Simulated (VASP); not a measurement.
# BaZrO3: optical spectrum, part 3 of 3

Wanted: where BaZrO3 absorbs light, and how strongly it screens. The cell has space group Pm-3m. The start is a cell from a database of measured crystal structures.

VASP 6.6.1, plane waves and PAW; the level of theory is named at each step.

So far, mean electronic dielectric tensor with local fields: step 4 (static response with local fields) 4.86.

### 5. Spectrum at LDA

This step: LDA; plane waves and PAW (Ba_sv_GW, Zr_sv, O) (VASP 6.6.1).

The spectrum is made again with LDA.

File INCAR:

```
SYSTEM = BaZrO3
PREC = Accurate
ENCUT = 520
EDIFF = 1E-07
NELM = 100
ISMEAR = 0
SIGMA = 0.05
LREAL = .FALSE.
ALGO = Normal
GGA = CA
NBANDS = 56
LASPH = .TRUE.
LWAVE = .FALSE.
LCHARG = .FALSE.
KPAR = 4
LOPTICS = .TRUE.
NEDOS = 2000
CSHIFT = 0.1
```

File POSCAR:

```
BaZrO3
1.0
    4.1913400000      0.0000000000      0.0000000000
    0.0000000000      4.1913400000      0.0000000000
    0.0000000000      0.0000000000      4.1913400000
Ba Zr O
1 1 3
Direct
    0.0000000000      0.0000000000      0.0000000000
    0.5000000000      0.5000000000      0.5000000000
    0.5000000000      0.5000000000      0.0000000000
    0.5000000000      0.0000000000      0.5000000000
    0.0000000000      0.5000000000      0.5000000000
```

File KPOINTS:

```
Automatic mesh
0
Gamma
8 8 8
0 0 0
```

Potentials, in the order of the species: Ba_sv_GW, Zr_sv and O (PBE family, release 64).

On the command line:

```console
mpirun -np 4 vasp_std
```

What it wrote:

```text
[banner, memory and clock lines left out]
running    4 mpi-ranks, on    1 nodes
 distrk:  each k-point on    1 cores,    4 groups
 distr:  one band on    1 cores,    1 groups

 POSCAR found type information on POSCAR BaZrO
 POSCAR found :  3 types and       5 ions
|                                                                             |
|               ----> ADVICE to this user running VASP <----                  |
|                                                                             |
|     You enforced a specific xc type in the INCAR file but a different       |
|     [... a line on the potential file left out ...]
|     I HOPE YOU KNOW WHAT YOU ARE DOING!                                     |
|                                                                             |

 LDA part: xc-table for (Slater(with rela. corr.)+CA(PZ))
 , standard interpolation
 POSCAR, INCAR and KPOINTS ok, starting setup
 FFT: planning ... GRIDC
 FFT: planning ... GRID_SOFT
 FFT: planning ... GRID
 WAVECAR not read
 entering main loop
       N       E                     dE             d eps       ncg     rms          rms(c)
DAV:   1     0.409173406985E+03    0.40917E+03   -0.16628E+04  3920   0.746E+02
DAV:   2    -0.172662144226E+02   -0.42644E+03   -0.38512E+03  4192   0.253E+02
DAV:   3    -0.528421573128E+02   -0.35576E+02   -0.34585E+02  5048   0.768E+01
DAV:   4    -0.551079790897E+02   -0.22658E+01   -0.22157E+01  6744   0.156E+01
DAV:   5    -0.551436156902E+02   -0.35637E-01   -0.35625E-01  4808   0.151E+00    0.294E+01
DAV:   6    -0.477786152921E+02    0.73650E+01   -0.14396E+01  5032   0.193E+01    0.111E+01
DAV:   7    -0.474991104252E+02    0.27950E+00   -0.17192E+00  4960   0.569E+00    0.966E+00
DAV:   8    -0.474388740630E+02    0.60236E-01   -0.69620E-01  5280   0.369E+00    0.611E+00
DAV:   9    -0.473738067957E+02    0.65067E-01   -0.13095E-01  5208   0.174E+00    0.890E-01
DAV:  10    -0.473746049505E+02   -0.79815E-03   -0.79135E-03  5560   0.440E-01    0.832E-01
DAV:  11    -0.473734950203E+02    0.11099E-02   -0.23919E-03  5080   0.232E-01    0.689E-02
DAV:  12    -0.473735060371E+02   -0.11017E-04   -0.67465E-05  5832   0.420E-02    0.618E-02
DAV:  13    -0.473735019173E+02    0.41198E-05   -0.10440E-05  5296   0.153E-02    0.195E-03
DAV:  14    -0.473735019833E+02   -0.65985E-07   -0.76154E-07  5496   0.370E-03
   1 F= -.47373502E+02 E0= -.47373502E+02  d E =-.214461E-11
 optical routines
 imaginary and real dielectric function
 recalculating local potential from charge density
 direction            1
 direction            2
 direction            3
```

The job ended after 13 s (4 MPI ranks of Intel Xeon 6975P-C (Granite Rapids), shared host; peak memory 1.5 GiB; 49 s of CPU time).

Parts of OUTCAR (step 5):

```text
   NELECT =      40.0000    total number of electrons

 E-fermi :   5.0255

 k-point     1 :       0.0000    0.0000    0.0000
  band No.  band energies     occupation
    ...
     16       3.7909      2.00000
     17       3.7909      2.00000
     18       4.6206      2.00000
     19       4.6206      2.00000
     20       4.6206      2.00000
     21       7.9256      0.00000
     22       7.9256      0.00000
     23       7.9256      0.00000
     24       9.4171      0.00000
     25       9.4171      0.00000
    ...

  Total       -2.1137329     -2.1137329     -2.1137329      0.0000000      0.0000000     -0.0000000
  in kB      -45.9940887    -45.9940887    -45.9940887      0.0000000      0.0000000     -0.0000000
  external PRESSURE =     -45.9940887 kB  Pullay stress =       0.0000000 kB

  FREE ENERGIE OF THE ION-ELECTRON SYSTEM (eV)
  ---------------------------------------------------
  free  energy   TOTEN  =       -47.3735019833 eV

  energy  without entropy=      -47.3735019833  energy(sigma->0) =      -47.37350198

 plasma frequency squared (from intraband transitions) (eV^2)
  --------------------------------------------------------------------------------------
       0.000       0.000      -0.000
       0.000       0.000       0.000
      -0.000       0.000       0.000

[... 9 parts as in an earlier step ...]

[... 8 further parts left out ...]
```

The PAW data sets were made with PBE, though LDA sets exist; this is a small mismatch.

Numbers from this step:

* free energy (TOTEN): -47.37 eV
* Fermi energy: 5.026 eV
* pressure: -4.599 GPa
* gap on the k-mesh: 3.116 eV
* least direct gap on the k-mesh: 3.305 eV

The imaginary dielectric function, xx has structure finer than the step of the table below, so its rows give means over 2 eV, whole bins alone (the curve runs from 0 to 25.0 eV). Peaks (eV: height): 4.7: 4.06, 6.2: 8.72, 7.8: 6.57, 9.4: 6.37, 18.2: 3.68.

Absorption under the direct gap is the tail of the CSHIFT broadening, and fine structure depends on the mesh. Table of imaginary dielectric function, xx by photon energy; means over each step:

```csv
photon energy (eV),"imaginary dielectric function, xx"
2,0.0504
4,1.62
6,5.35
8,4.72
10,5.11
12,1.67
14,0.950
16,2.01
18,3.34
20,1.73
22,0.934
```

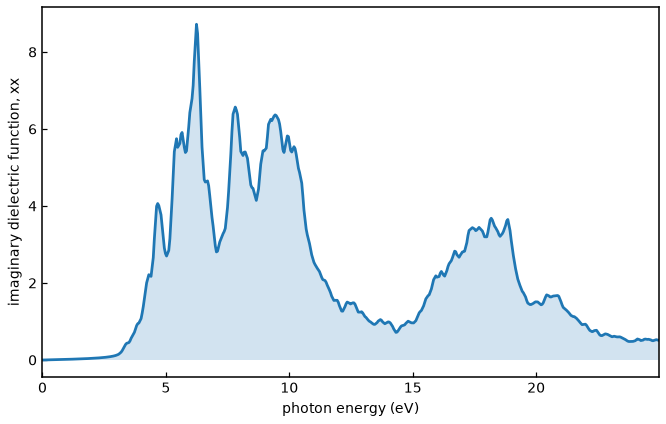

Imaginary dielectric function, xx, plotted against photon energy.

Table of real dielectric function, xx by photon energy:

```csv
photon energy (eV),"real dielectric function, xx"
0.0,5.04
2.5,5.68
5.0,6.79
7.5,5.16
10.0,-0.238
12.5,0.0819
15.0,1.69
17.5,1.09
20.0,-0.479
22.5,-0.427
```

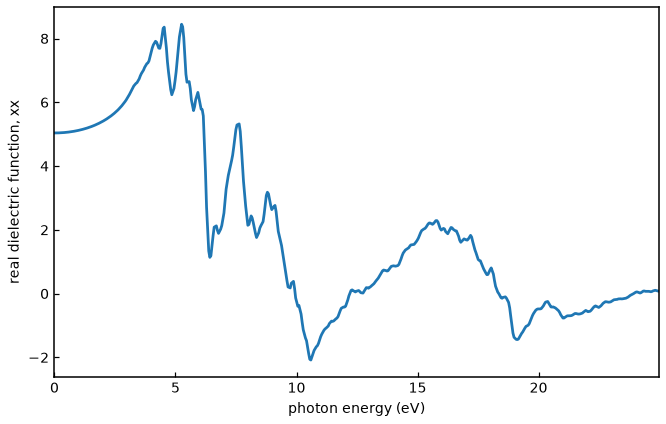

Real dielectric function, xx, plotted against photon energy.

### 6. What came out

| Property | Result |
| --- | --- |
| PBE, independent particles | eps xx at zero frequency 4.91, centre of weight of eps2 xx, over the range kept, at 11.62 eV, mesh 8×8×8 |
| LDA, independent particles | eps xx at zero frequency 5.04, centre of weight of eps2 xx, over the range kept, at 11.47 eV, mesh 8×8×8 |
| PBE, with local fields | eps 4.86, 4.86, 4.86 |

In words: Local fields, and the bands above those summed, take the mean static value from 4.91 to 4.86. Excitons and quasiparticle shifts are absent, so the onset can't be set against measurement and its shape can differ. Spin-orbit coupling is left out; with Ba and Zr in the cell it can split or shift band edges, by an amount that depends on which atoms form them and isn't tested here. The given cell is kept, although it stands at +4.2 GPa at PBE and ENCUT = 520 eV, which holds the mismatch of the given cell with this functional and any basis-set error.

[Lines on the potential files, build, host, timing and source positions are cut from VASP's logs without a mark.]

[Logs are printed without paths, hosts, clocks, repeated set-up lines and the standing remarks that a program may print on its own settings, such as how far it seeks lower states.]

[Hosts, paths, dates, database ids (printed as entryN), source tags and the programs' standing remarks are cut or masked in the printed files.]
